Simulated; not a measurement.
Geometry relaxation of Rb2LiRuCl6 (part 1 of 3)

- system: Rb2LiRuCl6 (P-3m1, 10 atoms in the cell)
- method: DFT r2SCAN, scalar-relativistic, plane waves, PAW, spin-polarised

The structure derives from a Materials Project entry. Figures and captions count atoms from 1; the log counts them from 0 in places.

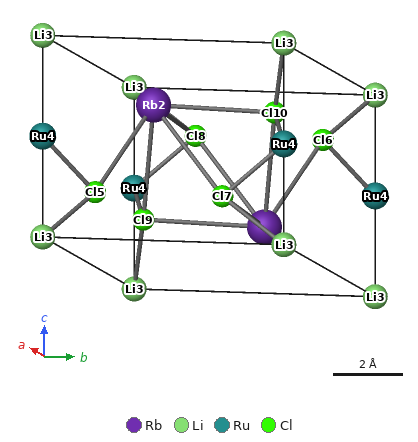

**Figure 1.** The starting structure (ball-and-stick view of the cell of the calculation, seen at an oblique angle; atoms are numbered from 1 in the order of the input).

### The input
```yaml
crystal:
  lattice:
    - [7.1132520558, 0.0, 0.0]
    - [-3.5566260279, 6.1602569839, 0.0]
    - [0.0, 0.0, 6.053254]
  atoms:
    - { symbol: Rb, position: [0.33333333, 0.66666667, 0.246756] }
    - { symbol: Rb, position: [0.66666667, 0.33333333, 0.753244] }
    - { symbol: Li, position: [0.0, 0.0, 0.0] }
    - { symbol: Ru, position: [0.0, 0.0, 0.5], spin: 0.79 }
    - { symbol: Cl, position: [0.842522, 0.157478, 0.26901] }
    - { symbol: Cl, position: [0.157478, 0.842522, 0.73099] }
    - { symbol: Cl, position: [0.842522, 0.685044, 0.26901] }
    - { symbol: Cl, position: [0.157478, 0.314956, 0.73099] }
    - { symbol: Cl, position: [0.314956, 0.157478, 0.26901] }
    - { symbol: Cl, position: [0.685044, 0.842522, 0.73099] }
basis:
  ecutwfc: 500
kpoints:
  mp_grid: { grid: [6, 6, 6] }
hamiltonian:
  xc: r2scan
scf:
  occupations: { method: gaussian, width: 0.1 }
output:
  forces: true
  stress: true
  eigenvalues: true
  populations: true
magnetization:
  spin_polarized: true
relax:
  adjacent_minimum: "off"
  f_tol: 0.02
  max_steps: 70
  cell: { stress_tol: 0.1 }
```

Launch command:
```bash
dft run input.yaml --threads 2 --pin off --max-ram 5120MiB --backend cpu --events-out ev --progress --plain --runs-dir out
```

### Log
```
Engine: dft, aarch64-unknown-linux-gnu
Pseudopotentials: kind: paw
Pseudopotential: Rb, paw, valence charge 9, recommended cutoff 500 eV (meta_gga), Rb.paw
Pseudopotential: Li, paw, valence charge 3, recommended cutoff 500 eV (meta_gga), Li.paw
Pseudopotential: Ru, paw, valence charge 16, recommended cutoff 500 eV (meta_gga), Ru.paw
Pseudopotential: Cl, paw, valence charge 7, recommended cutoff 500 eV (meta_gga), Cl.paw
Functional definition: r2SCAN
  parameter k0 = 0.174
  parameter k1 = 0.065
  parameter a1 = 4.9479
  exchange = r2scan_x(k0 = k0, k1 = k1, a1 = a1)
  correlation = r2scan_c
Crystal: 10 atoms, lattice volume = 265.250 Å³
Basis set: ecut = 500 eV, 6665 PW (Γ), exchange–correlation on 216×216×180 points (64 copies of the dense FFT grid, shifted against one another)
Bands: 50, of which v1, the nominal top of the filled ones, is band 40 counted from 1 (39 counted from 0)
Symmetry: 12 space group operations
Space group: P-3m1 (ITA 164), of the structure as read, at distance tolerance 6.4e-5 Å
Magnetic group: BNS 164.85 (UNI 1315), of the structure as read, at distance tolerance 6.4e-5 Å
k-points: 34 of 216
Non-local potential: Rb, projectors of the file, l = 0: 3, l = 1: 2, l = 2: 2
Non-local potential: Li, projectors of the file, l = 0: 3, l = 1: 2, l = 2: 1
Non-local potential: Ru, projectors of the file, l = 0: 3, l = 1: 2, l = 2: 2, l = 3: 1
Non-local potential: Cl, projectors of the file, l = 0: 2, l = 1: 2, l = 2: 2
PAW form: soft (Blöchl's): semilocal exchange-correlation on the pseudo side does not see the compensation charge
PAW frozen core: Rb, regenerated for the run's functional (the file was generated under x = pbe(κ = 0.804, μ = 0.2195149727645171), c = pbe(β = 0.06672455060314922))
PAW frozen core: Ru, regenerated for the run's functional (the file was generated under x = pbe(κ = 0.804, μ = 0.2195149727645171), c = pbe(β = 0.06672455060314922))
PAW frozen core: Cl, regenerated for the run's functional (the file was generated under x = pbe(κ = 0.804, μ = 0.2195149727645171), c = pbe(β = 0.06672455060314922))
PAW one-centre angular grid: Rb, 302 points (default); XC on 160 Gauss nodes
PAW one-centre angular grid: Li, 302 points (default); XC on 327 of its mesh's 2665 points in the sphere
PAW one-centre angular grid: Ru, 590 points (default); XC on 160 Gauss nodes
PAW one-centre angular grid: Cl, 302 points (default); XC on 160 Gauss nodes
Initial density: superposition of atomic densities (chi_scale 0.1, normalization cell, long waves kept (reshape's long-wave potential 0.02 eV rms))
Starting moments: Σ|m| = 0.79 μB on 1 of 10 sites
Initial wavefunctions: pseudopotential atomic-orbital guess
Functional: x = r2scan, c = r2scan; τ floored in thin density (d = 2e-4 eV/Å³)
SCF iter   1: F=—  HF=-19171.514505 eV  |F-HF|=—  |Δ(HF+E_count)|=         —  Δρ=2.46e-2 (↑2.46e-2 ↓2.10e-2)  dr2=6.32e0  dr2_τ=5.95e-2  dr2_m=5.04e-2  M=1.000 μB ∫|m|=1.050 μB  β_m=1.00  ethr=3.10e-3  ⟨swp⟩=9.4  Hψ=15587  notcnv=0  defer=11
Mixer restart at iter 1: flushing history
preconditioner: auto → Kerker (q_TF=auto, 2.230 Å⁻¹)  [metal: Δε(μ)=0.006 eV  Ē_g=11.988 eV  σ=0.100 eV  W_gap=0.03  n_scr=46 (ndim 8)  ℏωp=18.4 eV  f_vac=0.002  D(μ)=8.38/eV (n_scr^D=70)]
spin=Collinear: Kerker preconditioning applied to the charge; magnetization (m = ρ↑ − ρ↓) channel mixes plain (no charge-response kernel on spin).
SCF iter   2: F=—  HF=-19171.015891 eV  |F-HF|=—  |Δ(HF+E_count)|=   4.99e-1  Δρ=1.71e-2 (↑1.71e-2 ↓1.66e-2)  dr2=4.04e0  dr2_τ=9.85e-3  dr2_m=5.35e-3  M=1.000 μB ∫|m|=1.068 μB  β_m=0.90  ethr=3.10e-3  ⟨swp⟩=3.0  Hψ=4659  notcnv=0  defer=218  κ⁻¹=1.0e0(r=1)
SCF iter   3: F=—  HF=-19169.817341 eV  |F-HF|=—  |Δ(HF+E_count)|=    1.20e0  Δρ=6.44e-3 (↑5.50e-3 ↓6.44e-3)  dr2=8.24e-1  dr2_τ=2.66e-3  dr2_m=8.53e-3  M=1.000 μB ∫|m|=1.096 μB  β_m=1.00  ethr=3.10e-3  ⟨swp⟩=4.4  Hψ=6851  notcnv=0  defer=218  κ⁻¹=4.0e-2(r=2)
SCF iter   4: F=—  HF=-19169.557040 eV  |F-HF|=—  |Δ(HF+E_count)|=   2.60e-1  Δρ=5.09e-3 (↑5.09e-3 ↓4.64e-3)  dr2=3.72e-1  dr2_τ=2.25e-3  dr2_m=1.93e-3  M=1.000 μB ∫|m|=1.097 μB  β_m=1.00  ethr=1.04e-3  ⟨swp⟩=3.5  Hψ=6602  notcnv=0  defer=224  κ⁻¹=1.2e-2(r=3)
SCF iter   5: F=—  HF=-19169.501256 eV  |F-HF|=—  |Δ(HF+E_count)|=   5.58e-2  Δρ=2.75e-3 (↑2.73e-3 ↓2.75e-3)  dr2=9.83e-2  dr2_τ=8.76e-4  dr2_m=4.36e-3  M=1.000 μB ∫|m|=1.120 μB  β_m=1.00  ethr=4.70e-4  ⟨swp⟩=3.5  Hψ=6697  notcnv=0  defer=224  κ⁻¹=4.1e-3(r=4)
SCF iter   6: F=—  HF=-19169.509312 eV  |F-HF|=—  |Δ(HF+E_count)|=         —  Δρ=1.67e-3 (↑1.67e-3 ↓1.65e-3)  dr2=3.23e-2  dr2_τ=3.51e-4  dr2_m=3.91e-4  M=1.000 μB ∫|m|=1.121 μB  β_m=1.00  ethr=1.24e-4  ⟨swp⟩=3.4  Hψ=6462  notcnv=0  defer=224
Mixer restart at iter 6: flushing history
SCF iter   7: F=—  HF=-19169.513990 eV  |F-HF|=—  |Δ(HF+E_count)|=   4.68e-3  Δρ=1.26e-3 (↑1.25e-3 ↓1.26e-3)  dr2=2.29e-2  dr2_τ=1.93e-4  dr2_m=7.19e-5  M=1.000 μB ∫|m|=1.112 μB  β_m=1.00  ethr=4.09e-5  ⟨swp⟩=1.0  Hψ=3400  notcnv=0  defer=224  κ⁻¹=1.0e0(r=1)
SCF iter   8: F=—  HF=-19169.522130 eV  |F-HF|=—  |Δ(HF+E_count)|=   8.14e-3  Δρ=5.36e-4 (↑5.36e-4 ↓4.86e-4)  dr2=4.39e-3  dr2_τ=2.74e-5  dr2_m=1.75e-4  M=1.000 μB ∫|m|=1.094 μB  β_m=1.00  ethr=2.90e-5  ⟨swp⟩=2.0  Hψ=6345  notcnv=0  defer=224  κ⁻¹=5.4e-3(r=2)
SCF iter   9: F=—  HF=-19169.523089 eV  |F-HF|=—  |Δ(HF+E_count)|=   9.59e-4  Δρ=3.99e-4 (↑3.24e-4 ↓3.99e-4)  dr2=1.73e-3  dr2_τ=1.37e-5  dr2_m=4.06e-5  M=1.000 μB ∫|m|=1.105 μB  β_m=1.00  ethr=5.56e-6  ⟨swp⟩=2.0  Hψ=6038  notcnv=0  defer=224  κ⁻¹=1.2e-3(r=3)
SCF iter  10: F=—  HF=-19169.522693 eV  |F-HF|=—  |Δ(HF+E_count)|=   3.97e-4  Δρ=1.98e-4 (↑1.98e-4 ↓1.41e-4)  dr2=4.16e-4  dr2_τ=4.21e-6  dr2_m=2.46e-5  M=1.000 μB ∫|m|=1.113 μB  β_m=1.00  ethr=2.18e-6  ⟨swp⟩=2.1  Hψ=5513  notcnv=0  defer=224  κ⁻¹=8.3e-4(r=4)
SCF iter  11: F=—  HF=-19169.522609 eV  |F-HF|=—  |Δ(HF+E_count)|=   8.38e-5  Δρ=1.29e-4 (↑1.27e-4 ↓1.29e-4)  dr2=1.41e-4  dr2_τ=2.34e-6  dr2_m=1.19e-5  M=1.000 μB ∫|m|=1.110 μB  β_m=1.00  ethr=5.27e-7  ⟨swp⟩=2.7  Hψ=5900  notcnv=0  defer=224  κ⁻¹=8.1e-4(r=5)
SCF iter  12: F=—  HF=-19169.522647 eV  |F-HF|=—  |Δ(HF+E_count)|=   3.81e-5  Δρ=6.78e-5 (↑6.78e-5 ↓5.73e-5)  dr2=3.03e-5  dr2_τ=5.53e-7  dr2_m=1.90e-6  M=1.000 μB ∫|m|=1.103 μB  β_m=1.00  ethr=1.79e-7  ⟨swp⟩=2.0  Hψ=6092  notcnv=0  defer=224  κ⁻¹=1.9e-4(r=6)
SCF iter  13: F=—  HF=-19169.522675 eV  |F-HF|=—  |Δ(HF+E_count)|=   2.83e-5  Δρ=2.93e-5 (↑2.93e-5 ↓2.11e-5)  dr2=6.09e-6  dr2_τ=1.02e-7  dr2_m=3.40e-7  M=1.000 μB ∫|m|=1.105 μB  β_m=1.00  ethr=3.83e-8  ⟨swp⟩=2.0  Hψ=6132  notcnv=0  defer=221  κ⁻¹=4.7e-5(r=7)
SCF iter  14: F=—  HF=-19169.917797 eV  |F-HF|=—  |Δ(HF+E_count)|=         —  Δρ=2.69e-2 (↑1.54e-3 ↓2.69e-2)  dr2=4.70e-1  dr2_τ=2.88e-2  dr2_m=4.42e-1  M=1.000 μB ∫|m|=1.121 μB  β_m=1.00  ethr=7.71e-9  ⟨swp⟩=2.0  Hψ=6095  notcnv=0  defer=221
Mixer restart at iter 14: flushing history
SCF iter  15: F=—  HF=-19169.539079 eV  |F-HF|=—  |Δ(HF+E_count)|=   3.79e-1  Δρ=3.36e-3 (↑1.24e-3 ↓3.36e-3)  dr2=1.50e-2  dr2_τ=8.18e-4  dr2_m=1.04e-2  M=1.000 μB ∫|m|=1.137 μB  β_m=1.00  ethr=6.33e-5  ⟨swp⟩=3.1  Hψ=9046  notcnv=0  defer=227
SCF iter  16: F=—  HF=-19169.561396 eV  |F-HF|=—  |Δ(HF+E_count)|=   2.23e-2  Δρ=2.22e-3 (↑9.51e-4 ↓2.22e-3)  dr2=1.39e-2  dr2_τ=1.17e-4  dr2_m=1.79e-3  M=1.000 μB ∫|m|=1.166 μB  β_m=1.00  ethr=1.90e-5  ⟨swp⟩=2.2  Hψ=6689  notcnv=0  defer=223  κ⁻¹=1.0e0(r=1)
SCF iter  17: F=—  HF=-19169.565758 eV  |F-HF|=—  |Δ(HF+E_count)|=   4.36e-3  Δρ=1.10e-3 (↑1.10e-3 ↓9.91e-4)  dr2=6.93e-3  dr2_τ=5.37e-5  dr2_m=2.12e-4  M=1.000 μB ∫|m|=1.187 μB  β_m=1.00  ethr=1.76e-5  ⟨swp⟩=2.0  Hψ=6056  notcnv=0  defer=224  κ⁻¹=1.7e-1(r=2)
SCF iter  18: F=—  HF=-19169.566744 eV  |F-HF|=—  |Δ(HF+E_count)|=   9.86e-4  Δρ=5.78e-4 (↑4.94e-4 ↓5.78e-4)  dr2=1.66e-3  dr2_τ=3.06e-5  dr2_m=2.44e-4  M=1.000 μB ∫|m|=1.191 μB  β_m=1.00  ethr=8.77e-6  ⟨swp⟩=2.0  Hψ=4952  notcnv=0  defer=224  κ⁻¹=3.9e-2(r=3)
SCF iter  19: F=—  HF=-19169.567150 eV  |F-HF|=—  |Δ(HF+E_count)|=   4.06e-4  Δρ=3.75e-4 (↑3.75e-4 ↓2.30e-4)  dr2=4.53e-4  dr2_τ=7.39e-6  dr2_m=1.11e-4  M=1.000 μB ∫|m|=1.196 μB  β_m=1.00  ethr=2.10e-6  ⟨swp⟩=2.2  Hψ=6060  notcnv=0  defer=224  κ⁻¹=1.2e-2(r=4)
SCF iter  20: F=—  HF=-19169.567443 eV  |F-HF|=—  |Δ(HF+E_count)|=   2.93e-4  Δρ=1.14e-4 (↑8.43e-5 ↓1.14e-4)  dr2=1.20e-4  dr2_τ=5.39e-7  dr2_m=5.89e-6  M=1.000 μB ∫|m|=1.186 μB  β_m=1.00  ethr=5.74e-7  ⟨swp⟩=2.0  Hψ=6091  notcnv=0  defer=224  κ⁻¹=8.9e-4(r=5)
SCF iter  21: F=—  HF=-19169.567483 eV  |F-HF|=—  |Δ(HF+E_count)|=   3.98e-5  Δρ=8.74e-5 (↑7.25e-5 ↓8.74e-5)  dr2=6.15e-5  dr2_τ=4.09e-7  dr2_m=6.00e-6  M=1.000 μB ∫|m|=1.187 μB  β_m=1.00  ethr=1.52e-7  ⟨swp⟩=2.0  Hψ=4803  notcnv=0  defer=224  κ⁻¹=4.2e-4(r=6)
SCF iter  22: F=—  HF=-19169.567515 eV  |F-HF|=—  |Δ(HF+E_count)|=   3.22e-5  Δρ=3.14e-5 (↑3.02e-5 ↓3.14e-5)  dr2=1.83e-5  dr2_τ=1.01e-7  dr2_m=1.59e-7  M=1.000 μB ∫|m|=1.190 μB  β_m=1.00  ethr=7.78e-8  ⟨swp⟩=2.0  Hψ=6091  notcnv=0  defer=224  κ⁻¹=1.0e-4(r=7)
SCF iter  23: F=—  HF=-19169.567505 eV  |F-HF|=—  |Δ(HF+E_count)|=   9.70e-6  Δρ=3.62e-5 (↑2.28e-5 ↓3.62e-5)  dr2=6.03e-6  dr2_τ=6.86e-8  dr2_m=8.98e-7  M=1.000 μB ∫|m|=1.191 μB  β_m=1.00  ethr=2.31e-8  ⟨swp⟩=2.0  Hψ=5950  notcnv=0  defer=224  κ⁻¹=3.5e-5(r=8)
SCF iter  24: F=—  HF=-19169.567517 eV  |F-HF|=—  |Δ(HF+E_count)|=   1.20e-5  Δρ=2.28e-5 (↑1.35e-5 ↓2.28e-5)  dr2=2.43e-6  dr2_τ=1.92e-8  dr2_m=1.06e-7  M=1.000 μB ∫|m|=1.189 μB  β_m=1.00  ethr=7.64e-9  ⟨swp⟩=2.0  Hψ=6096  notcnv=0  defer=224  κ⁻¹=3.0e-5(r=8)
SCF iter  25: F=—  HF=-19169.567517 eV  |F-HF|=—  |Δ(HF+E_count)|=   7.17e-7  Δρ=8.74e-6 (↑8.74e-6 ↓7.14e-6)  dr2=5.06e-7  dr2_τ=4.68e-9  dr2_m=3.56e-8  M=1.000 μB ∫|m|=1.189 μB  β_m=1.00  ethr=3.07e-9  ⟨swp⟩=2.0  Hψ=6086  notcnv=0  defer=224  κ⁻¹=2.1e-5(r=8)
SCF iter  26: F=—  HF=-19169.567518 eV  |F-HF|=—  |Δ(HF+E_count)|=   1.30e-6  Δρ=5.33e-6 (↑4.33e-6 ↓5.33e-6)  dr2=1.66e-7  dr2_τ=3.24e-9  dr2_m=9.41e-9  M=1.000 μB ∫|m|=1.189 μB  β_m=1.00  ethr=6.40e-10  ⟨swp⟩=2.0  Hψ=6096  notcnv=0  defer=224  κ⁻¹=2.3e-5(r=8)
SCF iter  27: F=-19169.567518 eV  HF=-19169.567518 eV  |F-HF|=4.97e-8  |Δ(HF+E_count)|=   1.75e-7  Δρ=3.73e-6 (↑3.73e-6 ↓3.20e-6)  dr2=8.03e-8  dr2_τ=1.43e-9  dr2_m=7.62e-10  M=1.000 μB ∫|m|=1.189 μB  ethr=1.27e-10  ⟨swp⟩=14.5  Hψ=19067  notcnv=0
SCF 1 converged in 27 iterations: F = -19169.567518 eV  dr2 = 8.03e-8
  greatest PAW one-centre occupation: 0.999 electrons in one spin orbital (limit 2), on the Li atom at site 2 (counted from 0), in its partial waves of l = 0
relax step   1: F+E_penalty+E_count = -19169.56751812 eV  Δ(F+E_penalty+E_count) = +0.000e0 eV  max|allowed force component| = 9.981e-2 eV/Å  Δτ_max = 0.0000 Å  P = -0.853 GPa  Ω = 265.250 Å³  (27 SCF iters, dr2 threshold 1.00e-7 eV, accepted)
Crystal: 10 atoms, lattice volume = 259.292 Å³
Basis set: ecut = 500 eV, 6555 PW (Γ), exchange–correlation on 216×216×180 points (64 copies of the dense FFT grid, shifted against one another)
Initial density: handed on by an earlier stage of this run
Starting moments: Σ|m| = 0.79 μB on 1 of 10 sites; this step starts from the density that it was given
Initial wavefunctions: those handed on with the density
iter 1 solved again at ethr=1.13e-5 eV; its pass at ethr=3.10e-3 eV (dr2=8.96e-3 eV) is discarded
```

Run time: the r2SCAN cell relaxation behind this (10 atoms in its input) needed 8.1 min of wall time on 2 threads of Arm Neoverse V1, with a peak memory of 1.9 GiB. The host was shared, and the program was a development build.
